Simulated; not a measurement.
# Monolayer T-TaS2, strain -2 %: surface electronic structure, part 2 of 3

Aim: the bands that angle-resolved photoemission would see on monolayer T-TaS2, strain -2 %, and the vacuum level. The plain 1×1 cell leaves out the charge-density wave that the real sheet forms. Spin–orbit coupling is left out of the bands unless a step names it.

DFT, PBEsol, plane-wave PAW, scalar-relativistic; PAW set soft_1.

So far: The structure; Relaxing the atoms.

## Step 2: Relaxing the atoms (continued)

Step by step:

```
step  energy less that of the first step (eV)  largest force component (eV/Å)
   1                                   0.0000                          1.3030
   2                                  -0.0961                          0.3800
   3                                  -0.1051                          0.0474
   4                                  -0.1053                          0.0015
```

Forces are held to the 12 operations that the run works with; a distortion that breaks them can't arise in this run.

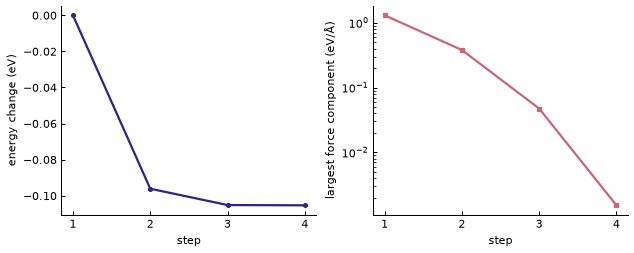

Energy and largest force along the relaxation.

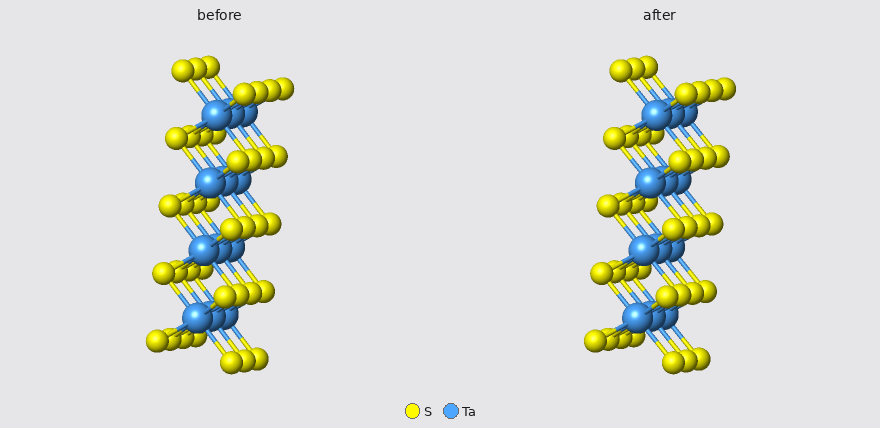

Before and after, at one scale.

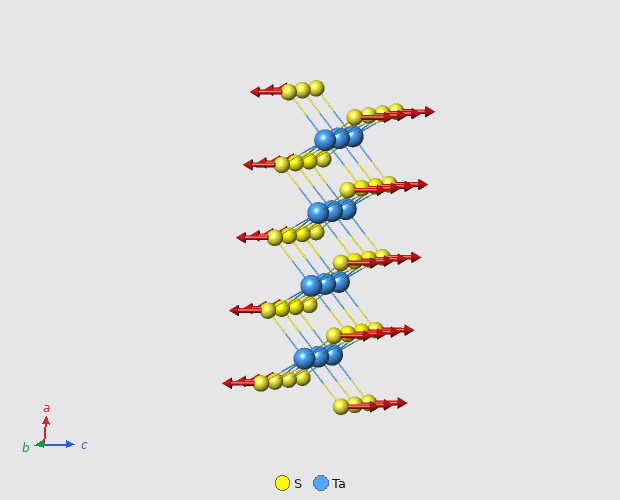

Displacements in the relaxation, exaggerated; the longest in the cell stands for 0.08 Å. 3×2×1 cells are drawn. Some periodic images of atoms are drawn too.

The atoms that moved most (Å):

```
atom     dx     dy      dz  length
  S1  0.000  0.000   0.083   0.083
  S3  0.000  0.000  -0.083   0.083
```

The relaxed structure:

```xyz
3
Lattice="3.2830 0.0000 0.0000 -1.6415 2.8432 0.0000 0.0000 0.0000 17.9300" Properties=species:S:1:pos:R:3
S     0.0000    1.8954   10.5132
Ta    0.0000    0.0000    8.9650
S     1.6415    0.9477    7.4168
```

This step gave:

```yaml
free_energy: -11581.0715 eV
energy_at_zero_smearing: -11581.0677 eV
smearing_term_ts: 0.007601 eV
fermi_energy: 0.3625 eV
symmetry_operations: 12
work_function_upper_face: 4.937 eV
work_function_lower_face: 4.937 eV
```

The relaxation ends 35 meV an atom lower, with a largest force component of 0.0015 eV/Å. The starting moments have collapsed: the run ends non-magnetic.

## Step 3: Layer-resolved bands, DOS and potential

The main run: bands along the zone's path, the projected DOS and the planar potential.

input.yaml reads:

```yaml
crystal:
  lattice:
    - [3.2830000002, 0.0, 0.0]
    - [-1.6415000001, 2.8431614008, 0.0]
    - [0.0, 0.0, 17.93]
  atoms:
    - { symbol: S, position: [0.3333333333, 0.6666666667, 0.5863487066] }
    - { symbol: Ta, position: [0.0, 0.0, 0.5], spin: -0.6 }
    - { symbol: S, position: [0.6666666667, 0.3333333333, 0.4136512934] }
magnetization:
  spin_polarized: true
kpoints:
  mp_grid: { grid: [12, 12, 1] }
scf:
  occupations: { method: fermi_dirac, width: 0.02 }
  n_extra_bands: 8
hamiltonian:
  xc: pbesol
  pseudopotentials: { kind: paw, paw: { folder: soft_1 }, xc_functional: pbe }
output:
  forces: true
  write_potential: true
  volumetric_format: []
  dos:
    projected: true
    de: 0.05
    e_range: [-30, 12]
    method: { smearing: { sigma: 0.12, scheme: gaussian } }
  eigenstates:
    kpoints:
      - [0.33333333, 0.33333333, 0.0]
      - [0.31666667, 0.31666667, 0.0]
      - [0.3, 0.3, 0.0]
      - [0.28333333, 0.28333333, 0.0]
      - [0.26666667, 0.26666667, 0.0]
      - [0.25, 0.25, 0.0]
      # [... 40 more points ...]
      - [0.36666667, 0.26666667, 0.0]
      - [0.35, 0.3, 0.0]
    e_range: [-8.0, 6.0]
    unfold:
      supercell_matrix: [[1, 0, 0], [0, 1, 0], [0, 0, 1]]
      layers:
        axis: 3
        edges: [0.190562, 0.435238, 0.466537, 0.533463, 0.564761, 0.809438]
```

Launch:

```console
> dft run input.yaml --threads 4 --pin off --max-ram 11264MiB --backend cpu --events-out ev --progress --plain --runs-dir out
```

Numbers of over 12 decimals in the logs are rounded to 6 here.

What it wrote:

```text
[...]
Crystal: 3 atoms, lattice volume = 167.360 Å³
Basis set: ecut = 420 eV, 3311 PW (Γ), exchange–correlation on 48×48×240 points (8 copies of the dense FFT grid, shifted against one another)
Bands: 21, of which v1, the nominal top of the filled ones, is band 13 counted from 1 (12 counted from 0)
Symmetry: 12 space group operations
[...]
k-points: 19 of 144
[...]
Starting moments: Σ|m| = 0.6 μB on 1 of 3 sites
[...]
SCF iter   1: F=—  HF=-11581.068527 eV  |F-HF|=—  |Δ(HF+E_count)|=         —  Δρ=1.58e-2 (↑1.25e-2 ↓1.58e-2)  dr2=1.57e0  dr2_m=3.54e-2  M=-0.127 μB ∫|m|=0.139 μB  β_m=0.30  ethr=3.10e-3  ⟨swp⟩=10.9  Hψ=6271  notcnv=0
[...]
SCF iter  12: F=-11580.413359 eV  HF=-11580.413359 eV  |F-HF|=1.82e-11  |Δ(HF+E_count)|=  6.69e-10  Δρ=4.74e-8 (↑4.46e-8 ↓4.74e-8)  dr2=2.12e-11  dr2_m=1.83e-12  M=0.000 μB ∫|m|=0.000 μB  ethr=4.23e-12  ⟨swp⟩=17.1  Hψ=6461  notcnv=0
SCF 1 converged in 12 iterations: F = -11580.413359 eV  dr2 = 2.12e-11
[...]
NSCF: frozen V_eff on 48 k-points
SCF converged after 12 iterations
Magnetization: 0.0000 μB (12.5000 up, 12.5000 down)
Absolute magnetization: 0.0000 μB (∫|ρ↑−ρ↓|, with the PAW one-centre terms)
[...]
Per-site moments (μB) at R_I (Å): [(-1.887049734510661e-7, 1.009549), (1.6234868366959677e-6, 1.009549), (-1.8870497350345923e-7, 1.009549)]
Free energy (F): -11580.413359 eV
[...]
Internal energy: -11580.410823 eV  (E = F + TS)
E sigma→0 (E₀):  -11580.412091 eV
Entropy (-TS):   -0.002535 eV (-0.845 meV/atom)
Fermi energy:    0.248457 eV
[...]
--- Forces (eV/Å), atoms counted from 1 ---
  atom   1  S      0.00000000     0.00000000     0.04559356
  atom   2  Ta    -0.00000000     0.00000000     0.00000000
  atom   3  S     -0.00000000    -0.00000000    -0.04559356
  max |Σ_I F_I| component: 4.63e-18 eV/Å
--- Band table (eV; the first three rows and the last of 38) ---
  k-point 0 ↑: bands = [... 9 lower, -2.5304, -0.2600, -0.2600, 0.4591, 0.4591, 0.4733, 4.4132, 4.4132, ... 4 higher]
  k-point 1 ↑: bands = [... 9 lower, -2.1911, -1.1592, -0.7345, 0.3866, 0.9424, 0.9559, 4.0485, 4.3814, ... 4 higher]
  k-point 2 ↑: bands = [... 9 lower, -2.5895, -1.8418, -1.2975, 0.1050, 1.4215, 1.5866, 3.6820, 4.3906, ... 4 higher]
  k-point 18 ↓: bands = [... 9 lower, -3.4150, -3.4150, -3.2902, 1.9048, 1.9048, 1.9378, 4.8491, 4.8491, ... 4 higher]
```

Wall time 7 s (4 threads of Arm Neoverse V2, shared host); peak memory 0.47 GiB.

In the SCF lines HF is the Harris–Foulkes energy and dr2 the Hartree energy of the density residual, in eV; the loop may stop once dr2 is under the threshold and the program's other checks hold. Hψ counts applications of the Hamiltonian.

This step gave:

- free energy: -11580.4134 eV
- energy at zero smearing: -11580.4121 eV
- smearing term TS: 0.002535 eV
- Fermi energy: 0.2485 eV
- zero of energy: Fermi level
- share of occupied states in no projected shell: 0.0113 of the occupied states in the window
- DOS at the Fermi level: 1.558 states/eV/cell
- work function, upper face: 5.051 eV
- work function, lower face: 5.051 eV

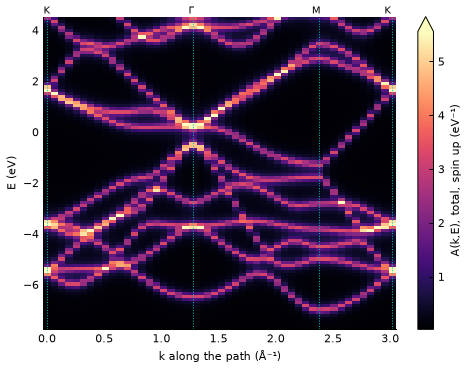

A(k,E), total, spin up over k along the path and E. Zero: Fermi level.

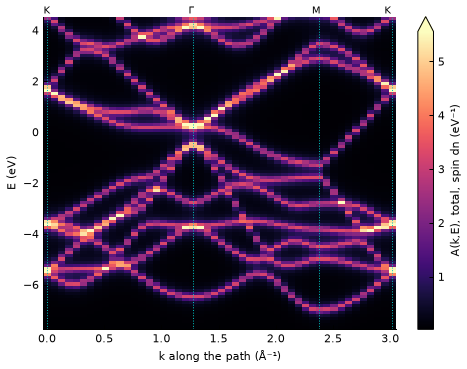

A(k,E), total, spin dn over k along the path and E. Zero: Fermi level.

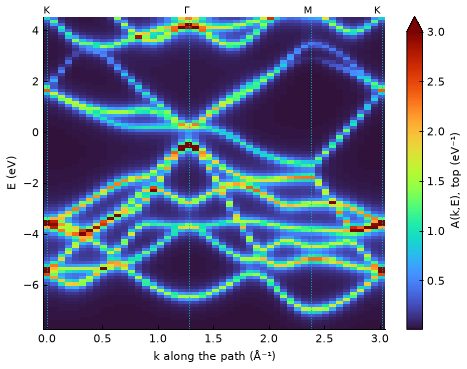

A(k,E), top over k along the path and E. Zero: Fermi level.

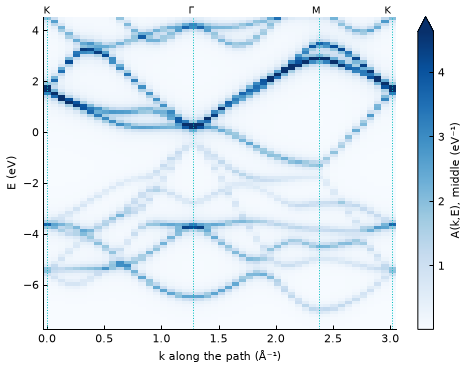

A(k,E), middle over k along the path and E. Zero: Fermi level.

Peaks of A(k,E) at the labelled points: for each region the eleven nearest the zero at most, each over 6 % of that point's highest, and the highest may be left out; weight and spread sum the levels within three half widths or 0.3 eV, so near peaks share levels. Peaks of the spectral function, the first 40 of 55 rows:

| point | weight on | E (eV) | A (1/eV) | weight near the peak | rms spread of levels (eV) |
| --- | --- | --- | --- | --- | --- |
| K | total | -5.44 | 14.77 | 6 | 0.069 |
| K | total | -3.66 | 15.36 | 6 | 0.059 |
| K | total | 1.66 | 18.6 | 6 | 0.016 |
| K | top | -5.44 | 4.047 | 1.7 | 0.071 |
| K | top | -3.64 | 4.483 | 1.857 | 0.062 |
| K | top | 1.66 | 2.468 | 0.783 | 0.011 |
| K | middle | -5.42 | 2.469 | 0.878 | 0.056 |
| K | middle | -3.66 | 3.767 | 1.231 | 0.032 |
| K | middle | 1.66 | 9.887 | 3.202 | 0.016 |
| Γ | total | -6.48 | 6.398 | 2 | 0 |
| Γ | total | -3.72 | 12.84 | 4 | 0 |
| Γ | total | -2.78 | 6.566 | 2 | 0 |
| Γ | total | -0.5 | 13.05 | 4 | 0 |
| Γ | total | 0.22 | 19.24 | 6 | 0.007 |
| Γ | total | 4.16 | 13.42 | 4 | 0 |
| Γ | total | 4.52 | 8.362 | 4 | 0.122 |
| Γ | top | -6.48 | 1.508 | 0.472 | 0 |
| Γ | top | -3.72 | 2.111 | 0.654 | 0 |
| Γ | top | -2.78 | 1.959 | 0.603 | 0 |
| Γ | top | -0.5 | 4.8 | 1.502 | 0 |
| Γ | top | 0.22 | 2.422 | 0.734 | 0.007 |
| Γ | top | 4.16 | 3.868 | 1.148 | 0 |
| Γ | top | 4.52 | 2.65 | 1.33 | 0.121 |
| Γ | middle | -6.48 | 2.506 | 0.784 | 0 |
| Γ | middle | -3.72 | 5.072 | 1.588 | 0 |
| Γ | middle | -2.78 | 0.793 | 0.227 | 0 |
| Γ | middle | -0.5 | 0.611 | 0.138 | 0 |
| Γ | middle | 0.22 | 8.615 | 2.722 | 0.006 |
| Γ | middle | 4.16 | 4.185 | 1.306 | 0 |
| M | total | -7 | 6.383 | 2 | 0 |
| M | total | -4.98 | 6.671 | 2 | 0 |
| M | total | -4.5 | 6.815 | 2 | 0 |
| M | total | -3.84 | 6.647 | 2 | 0 |
| M | total | -2.84 | 6.535 | 2 | 0 |
| M | total | -1.78 | 6.65 | 2 | 0 |
| M | total | -1.28 | 6.623 | 2 | 0 |
| M | total | 2.86 | 6.587 | 2 | 0 |
| M | total | 3.46 | 6.665 | 2 | 0 |
| M | top | -7 | 1.659 | 0.519 | 0 |
| M | top | -4.98 | 2.332 | 0.71 | 0 |

The DOS has structure finer than the step of the table below, so its rows give means over 2 eV, whole bins alone (the curve runs from -16.7 to 5.33 eV). Peaks (eV: height): total -13.3: 5.15, -5.3: 4.07, -3.9: 5.57, -2.5: 3.52; S 3p -5.2: 2.87, -3.9: 3.58, -2.9: 2.76, -2.5: 2.73; Ta 5d -3.9: 1.67, 1.8: 1.77, 2.5: 1.93, 3.2: 1.68; S 3s -13.3: 3.99; Ta 6s -14.6: 0.237, -14.2: 0.266, -13.7: 0.253, 4.9: 0.406.

* holds the states left over by the projection beside any projected weight of its own. The DOS by E, zero at the Fermi level; means over each step; values in states/eV/cell:

```csv
E (eV),total,S 3p,Ta 5d,S 3s,Ta 6s,Ta 6p*
-14,1.36,0.0316,0.168,0.989,0.160,0.0104
-12,0.636,0.0112,0.0665,0.538,0.0125,0.00690
-10,0,0,0,0,0,0
-8,0.0126,0.00694,0.00361,1.1e-4,0.00177,1.4e-4
-6,1.73,1.08,0.440,0.0714,0.104,0.0315
-4,2.65,1.70,0.769,0.0939,0.0304,0.0490
-2,1.66,1.32,0.256,0.0355,0.00877,0.0374
0,1.17,0.411,0.707,0.00838,0.00549,0.0348
2,1.44,0.326,1.03,0.00440,0.0286,0.0514
4,2.04,0.554,1.00,0.0667,0.0767,0.345
```

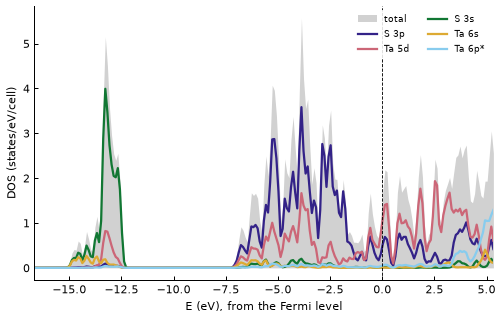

DOS, plotted against E.

This run's widths, added to any smearing of the DOS itself: Gaussian 0.1 eV, Lorentzian 0.1 eV plus 0.08 an eV of depth. Table of intensity by binding energy, zero at the Fermi level; values in % of the maximum within 13 eV:

```csv
binding energy (eV),21.2 eV,60 eV,1486.7 eV,8047.8 eV
0,30.6,23.4,28.1,32.0
2,31.8,41.9,33.2,24.6
4,89.8,91.3,90.8,88.9
6,36.8,38.2,39.6,42.8
8,2.81,3.50,4.11,4.76
10,0.833,2.50,4.06,5.38
12,-,12.1,23.3,32.2
14,-,18.1,35.7,52.2
16,-,2.48,4.82,7.12
```

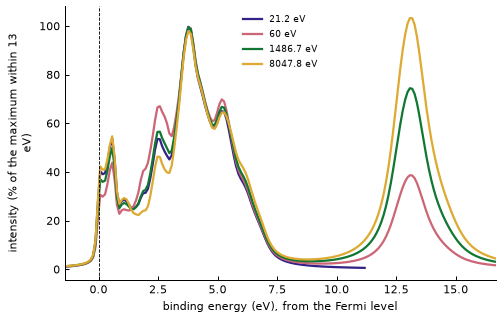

Intensity against binding energy.

Maxima picked by a test of local sharpness, so broad peaks and shoulders can be missing; peaks within 0.45 eV of a curve's cut are left out. Valence peaks, by row:

```
photon energy (eV)  binding energy (eV)  height (% of the maximum within 13 eV)  main shell  its share (%)
              21.2                  5.2                                   65.21       Ta 5d          67.44
              21.2                  3.8                                     100       Ta 5d           73.3
              21.2                  2.5                                   54.16       Ta 5d          53.34
              21.2                 1.05                                   28.67       Ta 5d          83.76
              21.2                 0.55                                   54.02       Ta 5d          87.06
              21.2                  0.1                                   41.18       Ta 5d          91.78
                60                 13.1                                   38.72        S 3s          69.44
                60                  5.2                                   69.98        S 3p          55.96
                60                  3.8                                     100        S 3p          49.36
                60                 2.55                                   67.48        S 3p          69.71
                60                 1.05                                   24.73       Ta 5d          63.51
                60                 0.55                                   44.06       Ta 5d          69.73
                60                  0.1                                   31.22       Ta 5d          79.11
              1487                 13.1                                   74.56        S 3s          78.54
              1487                  5.2                                   66.99       Ta 5d          57.88
              1487                  3.8                                     100       Ta 5d          64.53
              1487                  2.5                                   57.08        S 3p          48.42
              1487                 1.05                                    27.3       Ta 5d          77.52
              1487                 0.55                                   50.18       Ta 5d          82.48
              1487                  0.1                                   37.78       Ta 5d          88.07
              8048                 13.1                                   103.5        S 3s          78.76
              8048                 5.25                                   64.75       Ta 5d          72.96
              8048                  3.8                                   98.26       Ta 5d          79.74
              8048                  2.5                                   46.86       Ta 5d          65.95
              8048                 1.05                                   29.28       Ta 5d          87.74
              8048                 0.55                                   55.02       Ta 5d          91.35
              8048                  0.1                                   43.24       Ta 5d          93.44
```

From the Fermi level. The planar mean, electrostatic potential by z:

| z (Å) | planar mean, electrostatic potential (eV) |
| --- | --- |
| 0 | 5.05 |
| 1 | 5.05 |
| 2 | 5.05 |
| 3 | 5.05 |
| 4 | 5.05 |
| 5 | 5.03 |
| 6 | 4.53 |
| 7 | -5.16 |
| 8 | -7.35 |
| 9 | -16.1 |
| 10 | -7.62 |
| 11 | -4.02 |
| 12 | 4.63 |
| 13 | 5.03 |
| 14 | 5.05 |
| 15 | 5.05 |
| 16 | 5.05 |
| 17 | 5.05 |

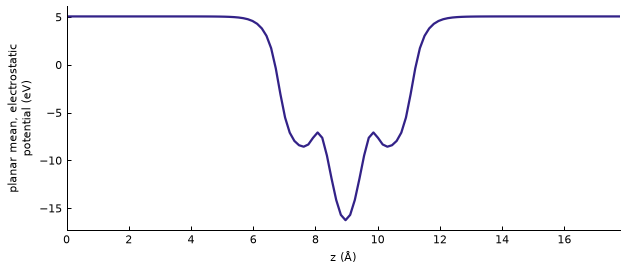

Planar mean, electrostatic potential, plotted against z.

(Part 2 of 3 ends here.)

[Logs are printed without paths, hosts, clocks, repeated set-up lines and the standing remarks that a program may print on its own settings, such as how far it seeks lower states.]

[Hosts, paths, dates, database ids (printed as entryN), source tags and the programs' standing remarks are cut or masked in the printed files.]

[Maps of the electrostatic potential energy from the program leave out the sawtooth potential of an applied field or a dipole correction, so their vacuum need not be flat; work functions include it.]
